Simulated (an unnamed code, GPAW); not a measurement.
# Zr3ScN (model structure): what the settings do to the optical spectrum

How far do the settings move the optical read-outs of Zr3ScN (model structure)? The cell was made here by substitution or stacking, whether or not such a phase is known. It was built so: All Al replaced by Sc and Ti replaced by Zr in the Pm-3m structure of Ti3AlN. The cell is first relaxed with the unnamed code.

Calculated with GPAW 26.7.0; DFT, LDA, plane-wave PAW (GPAW data sets), scalar-relativistic, RPA, optical limit.

### 1. Set-up

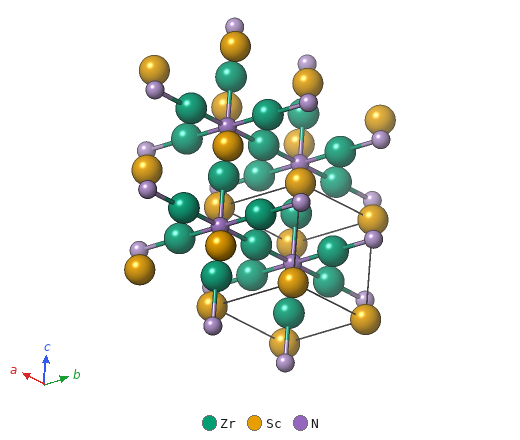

Start, viewed from a free direction; zirconium teal, scandium orange, nitrogen purple. 2×1×2 cells are drawn. Some periodic images of atoms are drawn too.

As a file:

```cif
data_structure
_symmetry_space_group_name_H-M 'P 1'
_symmetry_Int_Tables_number 1
_cell_length_a 4.6353
_cell_length_b 4.6353
_cell_length_c 4.6353
_cell_angle_alpha 90.000
_cell_angle_beta 90.000
_cell_angle_gamma 90.000
_cell_volume 99.59
loop_
_atom_site_label
_atom_site_type_symbol
_atom_site_fract_x
_atom_site_fract_y
_atom_site_fract_z
_atom_site_occupancy
Zr1 Zr 0.00000 0.50000 0.50000 1
Zr2 Zr 0.50000 0.50000 0.00000 1
Zr3 Zr 0.50000 0.00000 0.50000 1
Sc4 Sc 0.00000 0.00000 0.00000 1
N5 N 0.50000 0.50000 0.50000 1
```

### 2. Relaxation

The structure was built or cut out here, so it is relaxed before any spectrum is computed.

This step: DFT, LDA, plane-wave PAW, default files, scalar-relativistic, relaxation (unnamed code).

input.yaml

```yaml
crystal:
  lattice:
    - [4.63531056, 0.0, 0.0]
    - [0.0, 4.63531056, 0.0]
    - [0.0, 0.0, 4.63531056]
  atoms:
    - { symbol: Zr, position: [0.0, 0.5, 0.5] }
    - { symbol: Zr, position: [0.5, 0.5, 0.0] }
    - { symbol: Zr, position: [0.5, 0.0, 0.5] }
    - { symbol: Sc, position: [0.0, 0.0, 0.0] }
    - { symbol: "N", position: [0.5, 0.5, 0.5] }
kpoints:
  mp_grid: { grid: [5, 5, 5] }
scf:
  occupations: { method: fermi_dirac, width: 0.05 }
hamiltonian:
  xc: lda
output:
  forces: true
  stress: true
relax:
  f_tol: 0.02
  max_steps: 50
  cell: {}
```

Command:

```
$ dft run input.yaml --threads 1 --pin off --max-ram 4096MiB --backend cpu --events-out ev --progress --plain --runs-dir out
```

Numbers of over 12 decimals in the logs are rounded to 6 here.

What it wrote:

```text
Engine: dft, aarch64-unknown-linux-gnu
Pseudopotentials: kind: paw
Pseudopotential: Zr, paw, valence charge 12, recommended cutoff 420 eV (normal), Zr.paw
Pseudopotential: Sc, paw, valence charge 11, recommended cutoff 420 eV (normal), Sc.paw
Pseudopotential: N, paw, valence charge 5, recommended cutoff 420 eV (normal), N.paw
Functional definition: SPW92
  exchange = slater_x
[...]
F+E_penalty+E_count = -14699.38945516 eV   max|allowed force component| = 7.639e-30 eV/Å   (the final SCF, on the basis selected at the relaxed cell)
  cell:  # Å, volume = 89.7467 Å³
    - [4.477196, 0, 0]
    - [0, 4.477196, 0.0]
    - [0, 0, 4.477196]
  atoms:
    - { symbol: Zr, position: [0, 0.5, 0.5] }
    - { symbol: Zr, position: [0.5, 0.5, 0] }
    - { symbol: Zr, position: [0.5, 0, 0.5] }
    - { symbol: Sc, position: [0, 0, 0] }
    - { symbol: N, position: [0.5, 0.5, 0.5] }
[key lines of the parts left out:]
SCF converged after 4 iterations
Free energy (F): -14699.389455 eV
Fermi energy:    14.069244 eV
P = ⅓ Tr σ = -0.0014 GPa (-0.014 kbar)
```

The job ended after 11 s (1 thread of Arm Neoverse V2, shared host; peak memory 0.36 GiB).

Step by step:

```csv
step,energy less that of the first step (eV),largest force component (eV/Å),pressure (GPa),volume (Å³)
1,0.0000,0.0000,-11.87,99.59
2,-0.3186,0.0000,6.97,85.73
3,-0.3985,0.0000,-0.87,90.38
4,-0.4005,0.0000,-0.05,89.84
5,-0.4006,0.0000,0.00,89.81
6*,-0.3954,0.0000,-0.09,89.81
7,-0.3954,0.0000,0.00,89.75
8*,-0.3954,0.0000,0.00,89.75
```

Relaxation steps marked * repeat the geometry before them on a plane-wave basis chosen anew for their cell, so energy and pressure can jump there.

Forces are held to the 48 operations that the run works with; a distortion that breaks them can't arise in this run.

```
conventional cell, symmetrised  before  after  change
                         a (Å)   4.635  4.477  -3.4 %
                         b (Å)   4.635  4.477  -3.4 %
                         c (Å)   4.635  4.477  -3.4 %
              volume (Å³/atom)   19.92  17.95  -9.9 %
```

Final coordinates:

```
Zr Sc N
1.0
     4.47720    0.00000    0.00000
     0.00000    4.47720    0.00000
     0.00000    0.00000    4.47720
Zr Sc N
3 1 1
Direct
  0.00000 0.50000 0.50000
  0.50000 0.50000 0.00000
  0.50000 0.00000 0.50000
  0.00000 0.00000 0.00000
  0.50000 0.50000 0.50000
```

The relaxation ends with a pressure of 0.00 GPa.

### 3. Ground state

First the ground state: is it a metal or has it a gap?

This step: DFT, LDA, plane-wave PAW (GPAW data sets), scalar-relativistic, ground state (GPAW 26.7.0).

gs.py

```python
from ase import Atoms
from ase.dft.bandgap import bandgap
from gpaw import GPAW, PW, FermiDirac

atoms = Atoms(['Zr', 'Zr', 'Zr', 'Sc', 'N'],
              cell=[[4.47719589, 0.00000000, 0.00000000],
                    [0.00000000, 4.47719589, 0.00000000],
                    [0.00000000, 0.00000000, 4.47719589]],
              scaled_positions=[[1.00000000, 0.50000000, 0.50000000],
                                [0.50000000, 0.50000000, 1.00000000],
                                [0.50000000, 0.00000000, 0.50000000],
                                [0.00000000, 0.00000000, 0.00000000],
                                [0.50000000, 0.50000000, 0.50000000]],
              pbc=[True, True, True])
atoms.calc = GPAW(mode=PW(450), xc='LDA', kpts={'size': (5, 5, 5), 'gamma': True},
                  occupations=FermiDirac(0.05), maxiter=150, txt='gs.txt')
print('energy (eV)', atoms.get_potential_energy())
print('Fermi level (eV)', atoms.calc.get_fermi_level())
print('valence electrons', atoms.calc.get_number_of_electrons())
print('gap (eV)', bandgap(atoms.calc, output=None)[0])
print('direct gap (eV)', bandgap(atoms.calc, direct=True, output=None)[0])
atoms.calc.write('gs.gpw')
```

Command:

```
$ OMP_NUM_THREADS=1 python gs.py
```

What it wrote:

```text
__  _  _
 | _ |_)|_||  |
 |__||  | ||/\| - 26.7.0

Versions:
  Python: 3.12.14
  ASE:    3.29.0
  Numpy:  2.5.5
  Scipy:  1.18.1
  Libxc:  7.0.0

Input parameters:
  mode=PW(ecut=450.000000),
  kpts=MonkhorstPack(size=(5, 5, 5), gamma=True),
  maxiter=150,
  occupations=Occupations(name='fermi-dirac', width=0.05, fixmagmom=False),
  xc=XC(name='LDA')

Diagonalizing LCAO Hamiltonian
Converting LCAO to pw mode
[...]
|          0 |       -39.041 |     2.000 |
|        ... |               |           |
|         18 |         6.797 |     2.000 |
|         19 |         6.797 |     2.000 |
[...]
|         33 |        13.513 |     0.000 |
|        ... |               |           |
|         35 |        14.075 |     0.000 |

No gap
No difference between direct/indirect transitions

--- standard output ---
energy (eV) -41.950294
Fermi level (eV) 9.430200
valence electrons 52.0
gap (eV) 0.0
direct gap (eV) 0.0
[key lines of the parts left out:]
Converged in 11 steps
Free energy:     -41.976649
dipole moment: (-28.386216, -28.386216, -28.386216)  # |e|*Ang
```

Numbers from this step:

| Item | Value |
| --- | --- |
| energy | -41.95 eV |
| Fermi energy | 9.430 eV |
| electrons | 52 |

There are states at the Fermi level within the smearing, so the occupations stay smeared and the carriers get a Drude term.

### 4. Bands for the response

The response needs many more empty bands than the density does.

This step: DFT, LDA, plane-wave PAW (GPAW data sets), scalar-relativistic, bands at fixed density (GPAW 26.7.0).

nscf.py

```python
from ase.dft.bandgap import bandgap
from gpaw import GPAW, FermiDirac

calc = GPAW('gs.gpw').fixed_density(kpts={'size': (8, 8, 8), 'gamma': True}, nbands=63, convergence={'bands': 57},
                                    occupations=FermiDirac(0.05), txt='nscf.txt')
print('gap (eV)', bandgap(calc, output=None)[0])
print('direct gap (eV)', bandgap(calc, direct=True, output=None)[0])
print('top band over the Fermi level (eV)', min(calc.get_eigenvalues(kpt=k)[56] for k in range(len(calc.get_ibz_k_points()))) - calc.get_fermi_level())
calc.write('full.gpw', mode='all')
```

Command:

```
$ OMP_NUM_THREADS=1 python nscf.py
```

What it wrote:

```text
Diagonalizing LCAO Hamiltonian
Converting LCAO to pw mode
convergence criteria:
- Maximum integral of absolute [eigenst]ate change: 4e-08 eV^2 / valence electron
maximum number of iterations: 150

SCF iterations
|iter     |      energy | eigst |  dens |
|iter:   1||             | +2.23 |       |
|iter:   2||             | +1.62 |       |
|iter:   3||             | +1.09 |       |
[...]
|iter:  18||             | -7.19 |       |
|iter:  19||             | -7.36 |       |
|iter:  20||             | -7.52c|       |
SCF steps: 20
  __  _  _
 | _ |_)|_||  |
 |__||  | ||/\| - 26.7.0

Versions:
  Python: 3.12.14
  ASE:    3.29.0
  Numpy:  2.5.5
  Scipy:  1.18.1
  Libxc:  7.0.0

Input parameters:
  mode=PW(ecut=450.000000),
  convergence={'bands': 57},
  gpts=array([24, 24, 24]),
  kpts=MonkhorstPack(size=(8, 8, 8), gamma=True),
  maxiter=150,
  nbands=63,
  occupations=Occupations(name='fermi-dirac', width=0.05, fixmagmom=False),
  parallel={},
  xc=XC(name='LDA')

--- standard output ---
gap (eV) 0.0
direct gap (eV) 0.0
top band over the Fermi level (eV) 15.732568
```

### 5. Dielectric function, RPA

Transitions between filled and empty bands, summed over the zone, give the optical response, so mesh, band count and broadening shape it.

The induced potential is part of this response.

This step: DFT, LDA, plane-wave PAW (GPAW data sets), scalar-relativistic, RPA, optical limit (GPAW 26.7.0).

df.py

```python
from gpaw.response.df import DielectricFunction

df = DielectricFunction('full.gpw', frequencies={'type': 'nonlinear', 'domega0': 0.03, 'omega2': 8},
                        ecut=30,
                        eta=0.05,
                        nbands=57,
                        rate=0.05,
                        txt='df.txt')
for direction in ['x']:
    df.get_dielectric_function(xc='RPA', direction=direction, filename=f'df_{direction}.csv')
```

Command:

```
$ OMP_NUM_THREADS=1 python df.py
```

What it wrote:

```text
Using integrator: PointIntegrator
NonLinearFrequencyDescriptor(from 0.000 to 67.765 eV, 502 points)
Nonperiodic BCs:  [False False False]
Using integrator: PointIntegrator
NonLinearFrequencyDescriptor(from 0.000 to 67.765 eV, 502 points)
Nonperiodic BCs:  [False False False]
Using integrator: PointIntegrator

Calculating chi0 body with:
    Ground state adapter containing:
    Number of spins: 1
    Number of kpoints: 512
    Number of irreducible kpoints: 35
    Number of completely occupied states: 23
    Number of partially occupied states: 30

[...]
Integral kind: spectral function wings

Calculating drude chi0 with:
    Number of frequency points:502
    Plasma frequency decay rate: 0.05 eV

    Ground state adapter containing:
    Number of spins: 1
    Number of kpoints: 512
    Number of irreducible kpoints: 35
    Number of completely occupied states: 23
    Number of partially occupied states: 30

Symmetries of q_c:
    Direct symmetries (Uq -> q): 48
    Indirect symmetries (TUq -> q): 0
In total 48 allowed symmetries.

35 groups of equivalent kpoints. 93.1640625% reduction.

Integral kind: intraband
Plasma frequency:
[[4.35-0.j 0.  +0.j 0.  +0.j]
 [0.  +0.j 4.35-0.j 0.  +0.j]
 [0.  +0.j 0.  +0.j 4.35-0.j]]
```

The Im ε, E ∥ x has structure finer than the step of the table below, so its rows give means over 1 eV, whole bins alone (the curve runs from 0.305 to 15.7 eV). Peaks (eV: height): 1.8: 25.4, 2.9: 19.6.

Sum at mesh points, not converged in k. Table of Im ε, E ∥ x by photon energy; means over each step:

```
photon energy (eV)  Im ε, E ∥ x
                 1         33.0
                 2         17.1
                 3         15.7
                 4         8.57
                 5         6.13
                 6         5.01
                 7         4.28
                 8         4.29
                 9         3.22
                10         2.28
                11         1.65
                12         1.43
                13         1.62
                14         1.24
                15        0.909
```

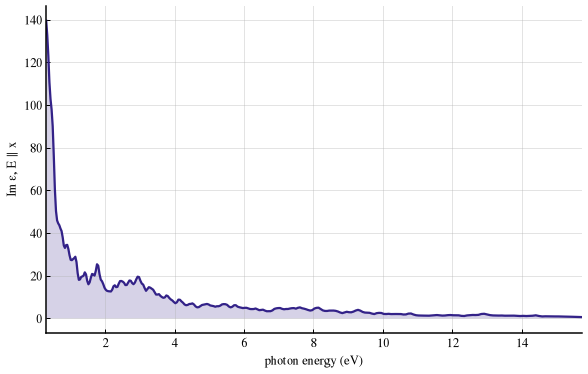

Im ε, E ∥ x, plotted against photon energy.

### 6. Tetrahedron sum

Another way to do the sum over the zone.

df.py: that of step 5 with these lines changed.

```diff
@@ -6,2 +6,3 @@
                         nbands=57,
+                        integrationmode='tetrahedron integration',
                         rate=0.05,
```

Command:

```
$ OMP_NUM_THREADS=1 python df.py
```

What it wrote:

```text
Using integrator: TetrahedronIntegrator
NonLinearFrequencyDescriptor(from 0.000 to 67.765 eV, 502 points)
Nonperiodic BCs:  [False False False]
Using integrator: TetrahedronIntegrator
NonLinearFrequencyDescriptor(from 0.000 to 67.765 eV, 502 points)
Nonperiodic BCs:  [False False False]
Using integrator: TetrahedronIntegrator

Calculating chi0 body with:
    Ground state adapter containing:
    Number of spins: 1
    Number of kpoints: 512
    Number of irreducible kpoints: 35
    Number of completely occupied states: 23
    Number of partially occupied states: 30

[...]
In total 48 allowed symmetries.

35 groups of equivalent kpoints. 93.1640625% reduction.

Calculating drude chi0 with:
    Number of frequency points:502
    Plasma frequency decay rate: 0.05 eV

    Ground state adapter containing:
    Number of spins: 1
    Number of kpoints: 512
    Number of irreducible kpoints: 35
    Number of completely occupied states: 23
    Number of partially occupied states: 30

Symmetries of q_c:
    Direct symmetries (Uq -> q): 48
    Indirect symmetries (TUq -> q): 0
In total 48 allowed symmetries.

35 groups of equivalent kpoints. 93.1640625% reduction.

Plasma frequency:
[[3.88+0.j 0.  +0.j 0.  +0.j]
 [0.  -0.j 3.88+0.j 0.  +0.j]
 [0.  +0.j 0.  +0.j 3.88+0.j]]
```

The tetrahedron sum gives smoother curves; where it departs from the point sum, at least one of the two isn't converged on this mesh.

The Im ε has structure finer than the step of the table below, so its rows give means over 1 eV, whole bins alone (the curve runs from 0.305 to 15.7 eV). Peaks (eV: height): base run 1.8: 25.4, 2.9: 19.6; tetrahedron sum 2.7: 18.4.

The runs together. Im ε against photon energy; means over each step:

```
photon energy (eV)  base run  tetrahedron sum
                 1      33.0             44.6
                 2      17.1             17.6
                 3      15.7             15.5
                 4      8.57             9.10
                 5      6.13             6.04
                 6      5.01             5.08
                 7      4.28             4.08
                 8      4.29             4.38
                 9      3.22             3.10
                10      2.28             2.35
                11      1.65             1.77
                12      1.43             1.36
                13      1.62             1.66
                14      1.24             1.17
                15     0.909            0.970
```

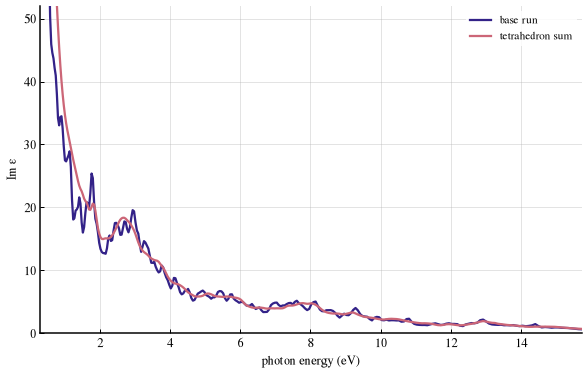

Im ε, plotted against photon energy.

### 7. Broadening, 0.5 eV

The broadening is typed; it stands in for lifetimes and for the finite mesh, and it sets peak heights.

df.py: that of step 6 with these lines changed.

```diff
@@ -4,5 +4,4 @@
                         ecut=30,
-                        eta=0.05,
+                        eta=0.5,
                         nbands=57,
-                        integrationmode='tetrahedron integration',
                         rate=0.05,
```

Command:

```
$ OMP_NUM_THREADS=1 python df.py
```

What it wrote:

```text
Using integrator: PointIntegrator
NonLinearFrequencyDescriptor(from 0.000 to 67.765 eV, 502 points)
Nonperiodic BCs:  [False False False]
Using integrator: PointIntegrator
NonLinearFrequencyDescriptor(from 0.000 to 67.765 eV, 502 points)
Nonperiodic BCs:  [False False False]
Using integrator: PointIntegrator

Calculating chi0 body with:
    Ground state adapter containing:
    Number of spins: 1
    Number of kpoints: 512
    Number of irreducible kpoints: 35
    Number of completely occupied states: 23
    Number of partially occupied states: 30

[...]
Integral kind: spectral function wings

Calculating drude chi0 with:
    Number of frequency points:502
    Plasma frequency decay rate: 0.05 eV

    Ground state adapter containing:
    Number of spins: 1
    Number of kpoints: 512
    Number of irreducible kpoints: 35
    Number of completely occupied states: 23
    Number of partially occupied states: 30

Symmetries of q_c:
    Direct symmetries (Uq -> q): 48
    Indirect symmetries (TUq -> q): 0
In total 48 allowed symmetries.

35 groups of equivalent kpoints. 93.1640625% reduction.

Integral kind: intraband
Plasma frequency:
[[4.35-0.j 0.  +0.j 0.  +0.j]
 [0.  +0.j 4.35-0.j 0.  +0.j]
 [0.  +0.j 0.  +0.j 4.35-0.j]]
```

The Im ε has structure finer than the step of the table below, so its rows give means over 1 eV, whole bins alone (the curve runs from 0.305 to 15.7 eV). Peaks (eV: height): base run 1.8: 25.4, 2.9: 19.6.

The runs together. Table of Im ε by photon energy; means over each step:

```csv
photon energy (eV),base run,"broadening, 0.5 eV"
1,33.0,25.8
2,17.1,15.7
3,15.7,13.0
4,8.57,8.75
5,6.13,6.31
6,5.01,5.08
7,4.28,4.36
8,4.29,3.97
9,3.22,3.16
10,2.28,2.43
11,1.65,1.84
12,1.43,1.58
13,1.62,1.51
14,1.24,1.24
15,0.909,0.972
```

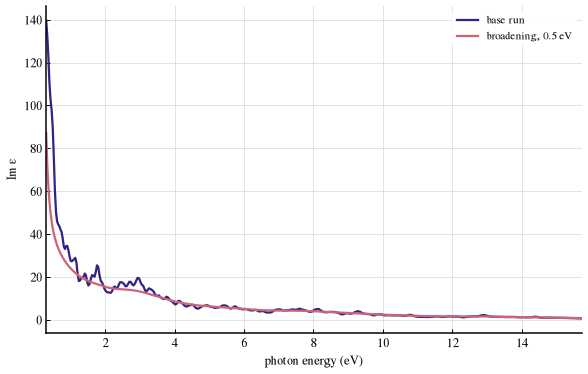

Im ε, plotted against photon energy.

[end of part 1 of 2]

[Machine, clock and banner lines and Python warnings are left out of the logs.]

[Logs are printed without paths, hosts, clocks, repeated set-up lines and the standing remarks that a program may print on its own settings, such as how far it seeks lower states.]

[Hosts, paths, dates, database ids (printed as entryN), source tags and the programs' standing remarks are cut or masked in the printed files.]
